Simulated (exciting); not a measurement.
# ZrO2 (Cubic zirconia): the O K edge from the Bethe–Salpeter equation, part 2 of 3

Aim: the O K absorption edge of ZrO2 (Cubic zirconia) with the electron–hole interaction treated explicitly, and what each term of the kernel does.

exciting sodium; X-ray absorption, core-level Bethe-Salpeter equation, exchange and statically screened direct term, Tamm-Dancoff, all-electron LAPW+lo PBE.

So far. Step 3 (A richer basis for the empty states): Against the first ground state the total energy moves by -11 meV an atom and the gap by 0.00 eV.

The database entry behind the starting cell differs from later determinations by our own check (about 0.5 % short), so it need not match the best structure at ambient conditions.

## 4. Screening, kernels and BSE for O atom 2

The absorber has 4 Zr at 2.20 Å (tetrahedral, site symmetry -43m).

The input, input.xml:

```
<input>
  <title>ZrO2</title>
  <structure speciespath="." autormt="false" epslat="1.0e-5">
    <crystal>
      <basevect>0.0000000000 4.7904557250 4.7904557250</basevect>
      <basevect>4.7904557250 0.0000000000 4.7904557250</basevect>
      <basevect>4.7904557250 4.7904557250 0.0000000000</basevect>
    </crystal>
    <species speciesfile="Zr.xml" rmt="2.240">
      <atom coord="0.0000000000 0.0000000000 0.0000000000"/>
    </species>
    <species speciesfile="O.xml" rmt="1.784">
      <atom coord="0.7500000000 0.7500000000 0.7500000000"/>
      <atom coord="0.2500000000 0.2500000000 0.2500000000"/>
    </species>
  </structure>
  <groundstate do="skip" xctype="GGA_PBE" ngridk="5 5 5" rgkmax="7" gmaxvr="14" nempty="8" swidth="0.001" maxscl="100" epsengy="1e-5"/>
  <xs xstype="BSE" ngridk="5 5 5" ngridq="5 5 5" vkloff="0.097 0.273 0.493" rgkmax="7" nempty="23" gqmax="3" lmaxapwwf="5" lmaxemat="2" broad="0.01654" tevout="true">
    <energywindow intv="18.206 19.823" points="439"/>
    <screening screentype="full" nempty="39"/>
    <BSE xas="true" xasspecies="2" xasatom="1" xasedge="K" bsetype="singlet" nstlxas="1 19"/>
    <qpointset>
      <qpoint>0 0 0</qpoint>
    </qpointset>
    <plan>
      <doonly task="xsgeneigvec"/>
      <doonly task="writepmatxs"/>
      <doonly task="scrgeneigvec"/>
      <doonly task="scrwritepmat"/>
      <doonly task="screen"/>
      <doonly task="scrcoulint"/>
      <doonly task="exccoulint"/>
    </plan>
  </xs>
</input>
```

The input, input.xml for the last start (plan only):

```
  <plan>
    <doonly task="bse"/>
  </plan>
```

Launch:

```bash
$ OMP_NUM_THREADS=1 mpirun -n 4 exciting
$ OMP_NUM_THREADS=4 exciting
```

Numbers of over 12 decimals in the logs are rounded to 6 here.

Output:

```text
| EXCITING SODIUM started for task xsgeneigvec ( 301)                          =
One-shot GS runs for BSE calculations
One-shot GS runs for k+qmt/2 grids
Info(xsgeneigvec): Generating eigenvectors for Q-point      1
Info(xsgeneigvec): Generation of eigenvectors finished
| EXCITING SODIUM started for task writepmatxs ( 320)                          =
Info(writepmatxs): Momentum matrix elements finished
| EXCITING SODIUM started for task scrgeneigvec ( 401)                         =
One-shot GS runs for BSE calculations
One-shot GS runs for k+qmt/2 grids
Info(xsgeneigvec): Generating eigenvectors for Q-point      1
Using screening GS parameters.
Info(xsgeneigvec): Generation of eigenvectors finished
| EXCITING SODIUM started for task scrwritepmat ( 420)                         =
Info(writepmatxs): Momentum matrix elements finished
Info(scrwritepmat): Momentum matrix elements for screening finished
| EXCITING SODIUM started for task screen ( 430)                               =
Info(screenlauncher): Calculating screening for unshifted q-grid.
Info(screenlauncher): Number of q points:      10
Info(screenlauncher): lowest (partially)  unoccupied state:     13
Info(screenlauncher): highest (partially) occupied state  :     12
Info(screenlauncher): number of occupied states considered:   12
Info(screenlauncher): number of unoccupied states considered:   40
Info(screenlauncher): Starting loop over q-points
Info(screenlauncher): Screening for unshifted q-grid finished
Info(screenlauncher): Screening finished
| EXCITING SODIUM started for task scrcoulint ( 440)                           =
Info(scrcoulintlauncher): Setting up screened Coulomb interaction matrix W.
Info(scrcoulintlauncher): Using momentum transfer vectors from list :   1 to  1
Info(scrcoulintlauncher): Calculating screened Coulomb interaction matrix W
Info(scrcoulintlauncher): Momentum transfer list index: iqmt=  1
Info(scrcoulintlauncher): Momentum transfer: vqmtl=   0.000   0.000   0.000
Info(scrcoulintlauncher): Calculating RR block of W
Info(scrcoulint): Inspecting occupations...
Info(setranges_modxs): Number of non-reduced k-points:      125
Info(setranges_modxs): Number of states considered:       36
Info(setranges_modxs): Number of (partially) occupied states:        2
Info(setranges_modxs): Highest (partially) occupied states:       12
Info(setranges_modxs): Number of (partially) unoccupied states:       24
Info(setranges_modxs): Lowest (partially) unoccupied states:       13
Info(scrcoulint): Selecting transitions...
Info(select_transitions): Inspecting transitions in the  band interval:
  lowest occupied state:   1
  highest occupied state:   2
  lowest unoccupied state:  13
  highest unoccupied state:  31
  Opening gap with a scissor of:      0.000/H      0.000/eV
Info(select_transitions): Number of participating transitions:    4750
Info(scrcoulint): Size of file SCCLI will be about     0.169449 GB
Info(scrcoulint): Using q-grid
Info(scrcoulint): Number of reduced q-points:     10
Info(scrcoulint): Number of non-reduced q-points:    125
Info(scrcoulint): Calculating W(G1,G2,qr) fourier coefficients
Info(scrcoulint): Calculating W matrix elements
Info(scrcoulintlauncher): Screened coulomb interaction finished for iqmt=   1
| EXCITING SODIUM started for task exccoulint ( 441)                           =
Info(exccoulintlauncher): Setting up exchange interaction matrix V.
Info(exccoulintlauncher): Using momentum transfer vectors from list :   1 to  1
Info(exccoulintlauncher):Calculating exchange interaction matrix V
Info(exccoulintlauncher): Momentum transfer list index: iqmt=  1
Info(exccoulintlauncher): Momentum transfer: vqmtl=   0.000   0.000   0.000
Info(exccoulintlauncher): Calculating RR block of V
Info(exccoulint): Inspecting occupations...
Info(setranges_modxs): Number of non-reduced k-points:      125
Info(setranges_modxs): Number of states considered:       36
Info(setranges_modxs): Number of (partially) occupied states:        2
Info(setranges_modxs): Highest (partially) occupied states:       12
Info(setranges_modxs): Number of (partially) unoccupied states:       24
Info(setranges_modxs): Lowest (partially) unoccupied states:       13
Info(exccoulint): Selecting transitions...
Info(select_transitions): Inspecting transitions in the  band interval:
  lowest occupied state:   1
  highest occupied state:   2
  lowest unoccupied state:  13
  highest unoccupied state:  31
  Opening gap with a scissor of:      0.000/H      0.000/eV
Info(select_transitions): Number of participating transitions:    4750
Info(exccoulint): Size of file EXCLI will be about     0.169449 GB
Info(exccoulint): Generating plane wave matrix elements for momentum transfer iqmt=   1
  Timing (in seconds)	   :     240.211
Info(exccoulint): Generating V matrix elements
Info(exccoulint): Zeroing Coulomb potential at G+qmt index:  1
Info(exccoulintlauncher): Exchange interaction finished for iqmt=   1
| EXCITING SODIUM started for task bse ( 445)                                  =
Info(bselauncher): Init time:    0.624204
Info(bselauncher): Setting up and diagonalizing BSE Hamiltonian.
Info(bselauncher): Using momentum transfer vectors from list :   1 to  1
Info(bselauncher): Distributing qmt-points over   1 processes.
Info(bselauncher): BSE type: singlet
Info(bselauncher): Momentum transfer list index: iqmt=  1
Info(bselauncher): Momentum transfer: vqmtl=   0.000   0.000   0.000
Info(bse): Inspecting occupations...
Info(setranges_modxs): Number of non-reduced k-points:      125
Info(setranges_modxs): Number of states considered:       36
Info(setranges_modxs): Number of (partially) occupied states:        2
Info(setranges_modxs): Highest (partially) occupied states:       12
Info(setranges_modxs): Number of (partially) unoccupied states:       24
Info(setranges_modxs): Lowest (partially) unoccupied states:       13
Info(select_transitions): Inspecting transitions in the  band interval:
  lowest occupied state:   1
  highest occupied state:   2
  lowest unoccupied state:  13
  highest unoccupied state:  31
  Opening gap with a scissor of:      0.000/H      0.000/eV
Info(select_transitions): Number of participating transitions:    4750
Info(bse): Selecting transitions...
Info(bse):bsegap (eV):   507.501000
Info(bse): Assembling BSE matrix
  RR/RA blocks of global BSE-Hamiltonian:
  Size of the Hamiltonian:    4750
  Number of k-points:     125
  Distributing matrix to   1 processes
  Local matrix shape   4750 x  4750
Info(bse): max local RAM needed for BSE matrices ~     0.336207 GB
Info(setup_bse_block): Setting up RR part of hamiltonian
Info(setup_bse_block): Singlet spin state
Info(bse): Diagonalizing RR Hamiltonian (TDA)
Info(bse): Invoking Lapack routine ZHEEVR
      4750 eigen solutions found in the interval:
         i1=       1 i2=    4750
Info(bse): Writing excition energies and oscillator strengths to text file.
Info(makespectrum_dist): Making spectrum using formula for coupling with time reversed AR basis.
Info(makespectrum_dist): Using formalism for vanishing momentum transfer.
Info(writederived): Writing quantities derived from the macroscopic dielectric function.
Info(bselauncher): Spectrum finished for iqmt=  1
Info(bselauncher): All done for BSE type singlet
```

Elapsed: 12 min, on 4 MPI ranks of Arm Neoverse V1, shared host.

Wall time by task: xsgeneigvec 5 s, writepmatxs 6.8 s, scrgeneigvec 4 s, scrwritepmat 2.6 s, screen 78 s, scrcoulint 5.3 min, exccoulint 4 min, bse 53 s.

The O K spectrum of O atom 2 (energy from the Kohn–Sham onset, core level to the lowest empty state found on the meshes used, 507.41 eV; the ground-state mesh sets it, and the shifted mesh has its lowest transition 0.09 eV above it; Im ε scaled to the maximum of the singlet run; cut below the end of the band set):

| E (eV) | Im ε |
| --- | --- |
| -4.0 | 0.02 |
| -3.0 | 0.04 |
| -2.0 | 0.09 |
| -1.0 | 0.38 |
| 0.0 | 0.48 |
| 1.0 | 0.26 |
| 2.0 | 0.72 |
| 3.0 | 0.83 |
| 4.0 | 0.44 |
| 5.0 | 0.27 |
| 6.0 | 0.27 |
| 7.0 | 0.18 |
| 8.0 | 0.13 |
| 9.0 | 0.16 |
| 10.0 | 0.45 |
| 11.0 | 0.35 |
| 12.0 | 0.38 |
| 13.0 | 0.34 |
| 14.0 | 0.25 |
| 15.0 | 0.25 |
| 16.0 | 0.22 |
| 17.0 | 0.17 |
| 18.0 | 0.13 |
| 19.0 | 0.16 |
| 20.0 | 0.21 |
| 21.0 | 0.28 |
| 22.0 | 0.33 |
| 23.0 | 0.23 |
| 24.0 | 0.15 |

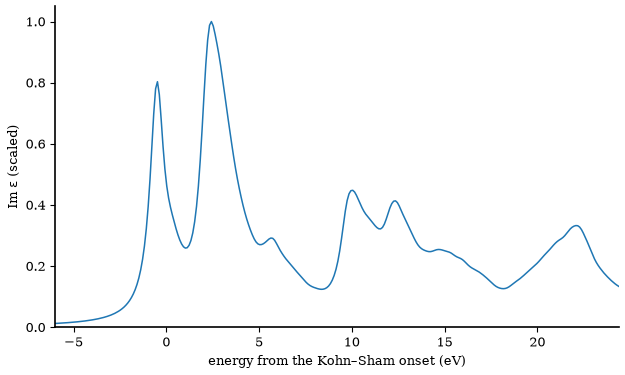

The O K edge of O atom 2.

Maxima (height): -0.5 eV (0.80), 2.4 eV (1.00), 5.6 eV (0.29), 10.0 eV (0.45), 12.4 eV (0.41) and 22.1 eV (0.33).

The Hamiltonian has 4750 rows. The lowest groups of eigenvalues and the brightest ones, on the scale above (the program counts from the shifted mesh's onset, 0.09 eV higher). Core spinors bring spin-forbidden partners, so dark means forbidden by spin or by symmetry, and the shifted mesh splits states that symmetry would keep together:

| energy (eV) | states within 10 meV | relative strength |
| --- | --- | --- |
| -0.530 | 3 | dark |
| -0.507 | 3 | 1.00 |
| -0.478 | 2 | 0.0087 |
| -0.460 | 2 | 3.8e-4 |
| -0.282 | 2 | 1.2e-4 |
| -0.265 | 4 | 1.3e-4 |
| 2.105 | 3 | 0.10 |
| 2.118 | 4 | 0.20 |
| 2.340 | 3 | 0.097 |
| 2.350 | 3 | 0.27 |
| 2.363 | 2 | 0.13 |
| 9.755 | 2 | 0.089 |

## 5. Independent particles

Changes to input.xml since step 4:

```diff
@@ -20,3 +20,3 @@
     <screening screentype="full" nempty="39"/>
-    <BSE xas="true" xasspecies="2" xasatom="1" xasedge="K" bsetype="singlet" nstlxas="1 19"/>
+    <BSE xas="true" xasspecies="2" xasatom="1" xasedge="K" bsetype="IP" nstlxas="1 19"/>
     <qpointset>
@@ -25,9 +25,3 @@
     <plan>
-      <doonly task="xsgeneigvec"/>
-      <doonly task="writepmatxs"/>
-      <doonly task="scrgeneigvec"/>
-      <doonly task="scrwritepmat"/>
-      <doonly task="screen"/>
-      <doonly task="scrcoulint"/>
-      <doonly task="exccoulint"/>
+      <doonly task="bse"/>
     </plan>
```

Launch:

```bash
$ OMP_NUM_THREADS=4 exciting
```

Output:

```text
| EXCITING SODIUM started for task bse ( 445)                                  =
Info(bselauncher): Init time:    0.626996
Info(bselauncher): Setting up and diagonalizing BSE Hamiltonian.
Info(bselauncher): Using momentum transfer vectors from list :   1 to  1
Info(bselauncher): Distributing qmt-points over   1 processes.
Info(bselauncher): BSE type: IP
Info(bselauncher): Momentum transfer list index: iqmt=  1
Info(bselauncher): Momentum transfer: vqmtl=   0.000   0.000   0.000
Info(bse): Inspecting occupations...
Info(setranges_modxs): Number of non-reduced k-points:      125
[...]
highest unoccupied state:  31
  Opening gap with a scissor of:      0.000/H      0.000/eV
Info(select_transitions): Number of participating transitions:    4750
Info(bse): Selecting transitions...
Info(bse):bsegap (eV):   507.501000
Info(bse): IP requested, nothing much to do
Info(bse): Writing excition energies and oscillator strengths to text file.
Info(makespectrum_dist): Making spectrum using formula for coupling with time reversed AR basis.
Info(makespectrum_dist): Using formalism for vanishing momentum transfer.
Info(writederived): Writing quantities derived from the macroscopic dielectric function.
Info(bselauncher): Spectrum finished for iqmt=  1
Info(bselauncher): All done for BSE type IP
```

Wall time 1.5 s (4 threads).

Maxima (height): 0.8 eV (0.43), 4.6 eV (0.72), 11.6 eV (0.36), 13.3 eV (0.45) and 23.1 eV (0.48). The spectrum differs from the singlet run by 68 % r.m.s. Moving the earlier curve by +1.6 eV leaves 31 %. The highest maximum lies at 4.6 eV (0.72), against 2.4 eV (1.00).

## 6. Exchange alone

Changes to input.xml since step 5:

```diff
@@ -20,3 +20,3 @@
     <screening screentype="full" nempty="39"/>
-    <BSE xas="true" xasspecies="2" xasatom="1" xasedge="K" bsetype="IP" nstlxas="1 19"/>
+    <BSE xas="true" xasspecies="2" xasatom="1" xasedge="K" bsetype="RPA" nstlxas="1 19"/>
     <qpointset>
```

Launch:

```bash
$ OMP_NUM_THREADS=4 exciting
```

Output:

```text
| EXCITING SODIUM started for task bse ( 445)                                  =
Info(bselauncher): Init time:    0.626294
Info(bselauncher): Setting up and diagonalizing BSE Hamiltonian.
Info(bselauncher): Using momentum transfer vectors from list :   1 to  1
Info(bselauncher): Distributing qmt-points over   1 processes.
Info(bselauncher): BSE type: RPA
Info(bselauncher): Momentum transfer list index: iqmt=  1
Info(bselauncher): Momentum transfer: vqmtl=   0.000   0.000   0.000
Info(bse): Inspecting occupations...
Info(setranges_modxs): Number of non-reduced k-points:      125
[...]
Info(setup_bse_block): Setting up RR part of hamiltonian
Info(setup_bse_block): Using RPA approximation
Info(bse): Diagonalizing RR Hamiltonian (TDA)
Info(bse): Invoking Lapack routine ZHEEVR
      4750 eigen solutions found in the interval:
         i1=       1 i2=    4750
Info(bse): Writing excition energies and oscillator strengths to text file.
Info(makespectrum_dist): Making spectrum using formula for coupling with time reversed AR basis.
Info(makespectrum_dist): Using formalism for vanishing momentum transfer.
Info(writederived): Writing quantities derived from the macroscopic dielectric function.
Info(bselauncher): Spectrum finished for iqmt=  1
Info(bselauncher): All done for BSE type RPA
```

It took 52 s on 4 threads.

Maxima (height): 0.9 eV (0.41), 4.7 eV (0.71), 11.6 eV (0.36), 13.4 eV (0.44) and 23.2 eV (0.49). The spectrum differs from the independent-particle run by 3 % r.m.s.

## 7. Direct term alone

Changes to input.xml since step 6:

```diff
@@ -20,3 +20,3 @@
     <screening screentype="full" nempty="39"/>
-    <BSE xas="true" xasspecies="2" xasatom="1" xasedge="K" bsetype="RPA" nstlxas="1 19"/>
+    <BSE xas="true" xasspecies="2" xasatom="1" xasedge="K" bsetype="triplet" nstlxas="1 19"/>
     <qpointset>
```

Launch:

```bash
$ OMP_NUM_THREADS=4 exciting
```

Output:

```text
| EXCITING SODIUM started for task bse ( 445)                                  =
Info(bselauncher): Init time:    0.628659
Info(bselauncher): Setting up and diagonalizing BSE Hamiltonian.
Info(bselauncher): Using momentum transfer vectors from list :   1 to  1
Info(bselauncher): Distributing qmt-points over   1 processes.
Info(bselauncher): BSE type: triplet
Info(bselauncher): Momentum transfer list index: iqmt=  1
Info(bselauncher): Momentum transfer: vqmtl=   0.000   0.000   0.000
Info(bse): Inspecting occupations...
[...]
Info(setup_bse_block): Setting up RR part of hamiltonian
Info(setup_bse_block): Triplet spin state
Info(bse): Diagonalizing RR Hamiltonian (TDA)
Info(bse): Invoking Lapack routine ZHEEVR
      4750 eigen solutions found in the interval:
         i1=       1 i2=    4750
Info(bse): Writing excition energies and oscillator strengths to text file.
Info(makespectrum_dist): Making spectrum using formula for coupling with time reversed AR basis.
Info(makespectrum_dist): Using formalism for vanishing momentum transfer.
Info(writederived): Writing quantities derived from the macroscopic dielectric function.
Info(bselauncher): Spectrum finished for iqmt=  1
Info(bselauncher): All done for BSE type triplet
```

Run time: 52 s. Hardware: 4 threads.

Maxima (height): -0.5 eV (0.84), 2.3 eV (1.03), 9.9 eV (0.45), 12.3 eV (0.41) and 22.1 eV (0.32); 1 lower ones aren't listed. Against the singlet run the r.m.s. difference is 4 %.

[end of part 2 of 3]

[Banner, clock and machine lines of the logs are left out without a mark of their own.]

[Logs are printed without paths, hosts, clocks, repeated set-up lines and the standing remarks that a program may print on its own settings, such as how far it seeks lower states.]

[Hosts, paths, dates, database ids (printed as entryN), source tags and the programs' standing remarks are cut or masked in the printed files.]
